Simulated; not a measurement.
# C₂H₅NSi: single points with varied inputs

How do the results and run time of C₂H₅NSi respond when the settings are drawn wide?

Program: an electronic-structure code, Gaussian basis. Level of theory: the settings change from run to run. These are calculated values, not measurements.

## Step 1: The molecule

The geometry comes from an earlier relaxation with PBE0-D4 in a triple-zeta def2 set; it is a stationary point, not always the lowest conformer.

SMILES `C[SiH]1C=N1`, 9 atoms, charge 0, spin multiplicity 1.

Atoms are counted from 1 here; the program's logs count them from 0.

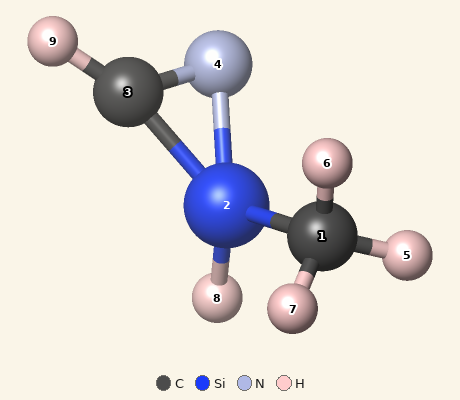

The structure; carbon dark grey, silicon blue, nitrogen light blue, hydrogen pink; atoms are numbered from 1 in the order of the file.

## Step 2: HF/cc-pVTZ

The input, in.yaml:

```yaml
crystal:
  periodic: [false, false, false]
  atoms:
    - {symbol: C, position_ang: [-0.492890, 1.307040, 0.021619]}
    - {symbol: Si, position_ang: [0.416422, -0.240911, -0.443912]}
    - {symbol: C, position_ang: [0.492293, -1.691986, 0.580891]}
    - {symbol: N, position_ang: [-0.415165, -1.823525, -0.308619]}
    - {symbol: H, position_ang: [-1.060100, 1.690294, -0.830456]}
    - {symbol: H, position_ang: [-1.187058, 1.105391, 0.839140]}
    - {symbol: H, position_ang: [0.201945, 2.087932, 0.340271]}
    - {symbol: H, position_ang: [1.351169, -0.083991, -1.579039]}
    - {symbol: H, position_ang: [0.781884, -2.396643, 1.363104]}
basis:
  gaussian: {orbitals: cc-pVTZ}
hamiltonian: {xc: {name: HF}}
output: {forces: true}
```

The run is started by

```sh
$ dft run in.yaml --threads 2 --pin off --events-out ev --progress --plain --max-ram 4352MiB
```

The log of the run:

```text
Functional definition: HF
  name "HF"
  cite "Fock, Z. Phys. 61, 126 (1930) doi:10.1007/BF01340294"
  parent pbe
  exchange = exact_x
  correlation = 0
1308 factors; their error is unknown
mean field evaluation 1: about -11480.7324 eV, gradient 3.6e1 eV
mean field evaluation 2: about -11483.0040 eV, gradient 2.1e1 eV
mean field evaluation 4: about -11483.9867 eV, gradient 1.6e0 eV
mean field evaluation 8: about -11483.9963 eV, gradient 6.2e-2 eV
mean field -11484.20813895 eV, -422.0368648304 hartree, gradient 2.7e-5 eV, S^2 0.000000; 0 other end points of the search recorded, 0 dependent functions left out
the calculation of the forces begins
reference -11484.20813895 eV, -422.0368648304 hartree; 19, 19 occupied and 175, 175 virtual orbitals, 1308 factors
Total energy: -11484.20813895 eV, -422.0368648304 hartree
Atom 0 at    -0.492890     1.307040     0.021619 Å, force    -0.181194     0.433971     0.105635 eV/Å
Atom 1 at     0.416422    -0.240911    -0.443912 Å, force    -0.201253    -0.944033    -0.074703 eV/Å
Atom 2 at     0.492293    -1.691986     0.580891 Å, force    -0.483168    -0.253582    -0.342199 eV/Å
Atom 3 at    -0.415165    -1.823525    -0.308619 Å, force     0.959729     0.617082     0.616288 eV/Å
Atom 4 at    -1.060100     1.690294    -0.830456 Å, force     0.152672    -0.084521     0.230071 eV/Å
Atom 5 at    -1.187058     1.105391     0.839140 Å, force     0.191499     0.065424    -0.234847 eV/Å
Atom 6 at     0.201945     2.087932     0.340271 Å, force    -0.197245    -0.172911    -0.087415 eV/Å
Atom 7 at     1.351169    -0.083991    -1.579039 Å, force    -0.092377     0.083149     0.132198 eV/Å
Atom 8 at     0.781884    -2.396643     1.363104 Å, force    -0.148662     0.255421    -0.345028 eV/Å
Dipole moment:     0.227979     0.484224     0.167312 e Å
```

Run time: 2.4 s. Hardware: 2 threads of Intel Xeon at 2.60GHz, shared host; peak memory 0.44 GiB.

Largest force 1.297 eV/Å, dipole 2.69 D.

## Step 3: PBE0-DH/def2-SVPD

Options: charge -1, multiplicity 2, atoms shaken by 0.15 Å, a grid of angular degree 11, a point charge of 0.50 e beside it, high accuracy.

The input, in.yaml:

```yaml
crystal:
  periodic: [false, false, false]
  atoms:
    - {symbol: C, position_ang: [-0.591004, 1.196057, -0.126558]}
    - {symbol: Si, position_ang: [0.342107, -0.437203, -0.172410]}
    - {symbol: C, position_ang: [0.372245, -1.624165, 0.658340]}
    - {symbol: N, position_ang: [-0.209037, -1.829247, -0.185047]}
    - {symbol: H, position_ang: [-1.245153, 1.781334, -0.933867]}
    - {symbol: H, position_ang: [-1.108176, 0.882485, 0.840998]}
    - {symbol: H, position_ang: [0.062877, 2.241973, 0.318424]}
    - {symbol: H, position_ang: [1.263502, -0.190873, -1.573066]}
    - {symbol: H, position_ang: [0.856138, -2.441325, 1.277828]}
basis:
  gaussian: {orbitals: def2-SVPD, final_grid: {core_spheres: 5, valence_spheres: 4, degree: 11}, point_charges: [{charge: 0.50, position_ang: [4.811, 0.437, 0.994]}]}
total_charge: -1
magnetization: {spin_polarized: true, initial_magnetization: 1}
hamiltonian: {xc: {name: PBE0-DH}}
accuracy: high
output: {forces: true}
```

The command is unchanged.

The log of the run (excerpt; [...] marks lines left out):

```text
Functional definition: PBE0-DH
  name "PBE0-DH"
  cite "Brémond & Adamo, J. Chem. Phys. 135, 024106 (2011) doi:10.1063/1.3604569"
  cite "Perdew, Burke & Ernzerhof, Phys. Rev. Lett. 77, 3865 (1996) doi:10.1103/PhysRevLett.77.3865"
[...]
2520 factors; integrals over basis functions are off by at most 3.6e-9 eV
[...]
mean field -11497.61815206 eV, -422.5296737226 hartree, gradient 2.6e-8 eV, S^2 0.758204; 6 other end points of the search recorded, 0 dependent functions left out
8 core orbitals not correlated: weight in the atoms' cores, before any rotation towards them, 1.000 or more for the frozen orbitals, at most 0.000 for the correlated occupied ones
reference -11497.61815544 eV, -422.5296738471 hartree; 12, 11 occupied and 104, 105 virtual orbitals, 2520 factors
second order -18.77449457 eV of doubles, -0.00000000 eV of singles
[...]
Total energy: -11499.96496726 eV, -422.6159175907 hartree
Atom 0 at    -0.591004     1.196057    -0.126558 Å, force     0.009132     3.797497     2.027879 eV/Å
Atom 1 at     0.342107    -0.437203    -0.172410 Å, force     7.135989    25.322951   -12.662077 eV/Å
Atom 2 at     0.372245    -1.624165     0.658340 Å, force    18.561625    -8.480833    37.261610 eV/Å
Atom 3 at    -0.209037    -1.829247    -0.185047 Å, force   -23.358380   -15.644577   -28.087302 eV/Å
Atom 4 at    -1.245153     1.781334    -0.933867 Å, force     0.986449    -2.141089     1.611329 eV/Å
Atom 5 at    -1.108176     0.882485     0.840998 Å, force    -0.710727     1.067260    -0.989915 eV/Å
Atom 6 at     0.062877     2.241973     0.318424 Å, force    -1.342377    -3.538461    -1.303181 eV/Å
Atom 7 at     1.263502    -0.190873    -1.573066 Å, force    -1.140982    -0.635427     1.472132 eV/Å
Atom 8 at     0.856138    -2.441325     1.277828 Å, force     0.353636     0.372897     0.804468 eV/Å
Dipole moment:    -1.136929     0.252335     0.107945 e Å
```

Run time: 19 s. Hardware: 2 threads of Intel Xeon at 2.60GHz, shared host; peak memory 0.88 GiB.

Largest force 42.484 eV/Å, ⟨S²⟩ 0.758.

## Step 4: PBEsol/def2-mTZVP

Options: relativity set to scalar, the search for lower states set to light.

The input, in.yaml:

```yaml
crystal:
  periodic: [false, false, false]
  atoms:
    - {symbol: C, position_ang: [-0.492890, 1.307040, 0.021619]}
    - {symbol: Si, position_ang: [0.416422, -0.240911, -0.443912]}
    - {symbol: C, position_ang: [0.492293, -1.691986, 0.580891]}
    - {symbol: N, position_ang: [-0.415165, -1.823525, -0.308619]}
    - {symbol: H, position_ang: [-1.060100, 1.690294, -0.830456]}
    - {symbol: H, position_ang: [-1.187058, 1.105391, 0.839140]}
    - {symbol: H, position_ang: [0.201945, 2.087932, 0.340271]}
    - {symbol: H, position_ang: [1.351169, -0.083991, -1.579039]}
    - {symbol: H, position_ang: [0.781884, -2.396643, 1.363104]}
basis:
  gaussian: {orbitals: def2-mTZVP}
hamiltonian: {xc: {name: PBEsol}, pseudopotentials: {relativity: scalar}}
scf: {lower_state_search: light}
```

Same command.

The log of the run:

```text
Functional definition: PBEsol
  name "PBEsol"
  cite "Perdew et al., Phys. Rev. Lett. 100, 136406 (2008) doi:10.1103/PhysRevLett.100.136406"
  cite "Perdew, Burke & Ernzerhof, Phys. Rev. Lett. 77, 3865 (1996) doi:10.1103/PhysRevLett.77.3865"
  parent pbesol
  exchange = pbesol_x
  correlation = pbesol_c
940 factors; their error is unknown
mean field evaluation 1: about -11486.0379 eV, gradient 8.0e1 eV
mean field evaluation 2: about -11443.1946 eV, gradient 1.4e2 eV
mean field evaluation 4: about -11500.1795 eV, gradient 1.6e1 eV
mean field evaluation 8: about -11500.7547 eV, gradient 1.1e-1 eV
mean field evaluation 16: about -11500.7184 eV, gradient 1.5e-4 eV
mean field -11500.71839203 eV, -422.6436054403 hartree, gradient 2.8e-5 eV, S^2 0.000000; 0 other end points of the search recorded, 0 dependent functions left out
reference -11500.71843289 eV, -422.6436069417 hartree; 19, 19 occupied and 75, 75 virtual orbitals, 940 factors
Total energy: -11500.71843289 eV, -422.6436069417 hartree
Relativity: scalar
```

Wall time 0.95 s (2 threads of Intel Xeon at 2.60GHz, shared host).

## Step 5: BCCD(T)/6-31G

Set apart from the defaults: charge +1, multiplicity 2, relativity set to none, 2 DIIS vectors, high accuracy, the search for lower states set to light.

in.yaml: that of step 4 with these lines changed.

```diff
@@ -13,4 +13,8 @@
 basis:
-  gaussian: {orbitals: def2-mTZVP}
-hamiltonian: {xc: {name: PBEsol}, pseudopotentials: {relativity: scalar}}
+  gaussian: {orbitals: 6-31G}
+total_charge: 1
+magnetization: {spin_polarized: true, initial_magnetization: 1}
+hamiltonian: {xc: {name: HF}, pseudopotentials: {relativity: none}}
+correlation: {method: bccd_t, diis_vectors: 2}
+accuracy: high
 scf: {lower_state_search: light}
```

The command is unchanged.

The log of the run (excerpt; [...] marks lines left out):

```text
Functional definition: HF
  name "HF"
  cite "Fock, Z. Phys. 61, 126 (1930) doi:10.1007/BF01340294"
  parent pbe
[...]
1322 factors; integrals over basis functions are off by at most 4.0e-9 eV
[...]
mean field -11470.84510008 eV, -421.5457822099 hartree, gradient 2.4e-8 eV, S^2 0.949586; 2 other end points of the search recorded, 0 dependent functions left out
determinant -11470.84510008 eV, -421.5457822099 hartree, with singles and doubles -11480.57891286 eV, -421.9034932317 hartree
determinant -11468.09989514 eV, -421.4448977889 hartree, with singles and doubles -11477.75012075 eV, -421.7995370390 hartree
8 core orbitals not correlated: weight in the atoms' cores, before any rotation towards them, 1.000 or more for the frozen orbitals, at most 0.000 for the correlated occupied ones
reference -11470.84510008 eV, -421.5457822099 hartree; 11, 10 occupied and 31, 32 virtual orbitals, 1322 factors
second order -8.35616421 eV of doubles, -0.00000000 eV of singles
cycle   1  -9.67892881 eV  change    5.5e-2 eV  update   2.9e-2
[...]
cycle  37  -9.69726797 eV  change   -1.2e-9 eV  update   1.8e-9
perturbative correction -0.35200908 eV, -0.0129360951 hartree
Total energy: -11480.89437713 eV, -421.9150863299 hartree
```

Run time: 8 s. Hardware: 2 threads of Intel Xeon at 2.60GHz, shared host; peak memory 0.33 GiB.

⟨S²⟩ 0.950. The spin excess of 0.20 shows a contaminated determinant.

## Step 6: B2GP-PLYP/def2-TZVP

This run has atoms shaken by 0.08 Å.

The input, in.yaml:

```yaml
crystal:
  periodic: [false, false, false]
  atoms:
    - {symbol: C, position_ang: [-0.378704, 1.198056, 0.149530]}
    - {symbol: Si, position_ang: [0.408991, -0.268731, -0.480548]}
    - {symbol: C, position_ang: [0.559330, -1.789573, 0.591895]}
    - {symbol: N, position_ang: [-0.402171, -1.780707, -0.348035]}
    - {symbol: H, position_ang: [-1.035098, 1.726934, -0.806484]}
    - {symbol: H, position_ang: [-1.155158, 1.224687, 0.853472]}
    - {symbol: H, position_ang: [0.090117, 1.910092, 0.263256]}
    - {symbol: H, position_ang: [1.414787, -0.146534, -1.483213]}
    - {symbol: H, position_ang: [0.764159, -2.391782, 1.278671]}
basis:
  gaussian: {orbitals: def2-TZVP}
hamiltonian: {xc: {name: B2GP-PLYP}}
```

Launched as before.

The log of the run (excerpt; [...] marks lines left out):

```text
Functional definition: B2GP-PLYP
  name "B2GP-PLYP"
  cite "Karton, Tarnopolsky, Lamère, Schatz & Martin, J. Phys. Chem. A 112, 12868 (2008) doi:10.1021/jp801805p"
  cite "Becke, Phys. Rev. A 38, 3098 (1988) doi:10.1103/PhysRevA.38.3098"
  cite "Lee, Yang & Parr, Phys. Rev. B 37, 785 (1988) doi:10.1103/PhysRevB.37.785"
[...]
1058 factors; integrals over basis functions are off by at most 1.1e-3 eV
[...]
mean field -11504.73256548 eV, -422.7911235938 hartree, gradient 1.6e-6 eV, S^2 0.000000; 0 other end points of the search recorded, 0 dependent functions left out
8 core orbitals not correlated: weight in the atoms' cores, before any rotation towards them, 1.000 or more for the frozen orbitals, at most 0.000 for the correlated occupied ones
reference -11504.73268322 eV, -422.7911279206 hartree; 11, 11 occupied and 141, 141 virtual orbitals, 1058 factors
second order -20.07589927 eV of doubles, -0.00000000 eV of singles
Total energy: -11511.96000696 eV, -423.0567271691 hartree
```

Wall time 3.9 s (2 threads of Intel Xeon at 2.60GHz, shared host); peak memory 0.3 GiB.

[end of part 1 of 2]
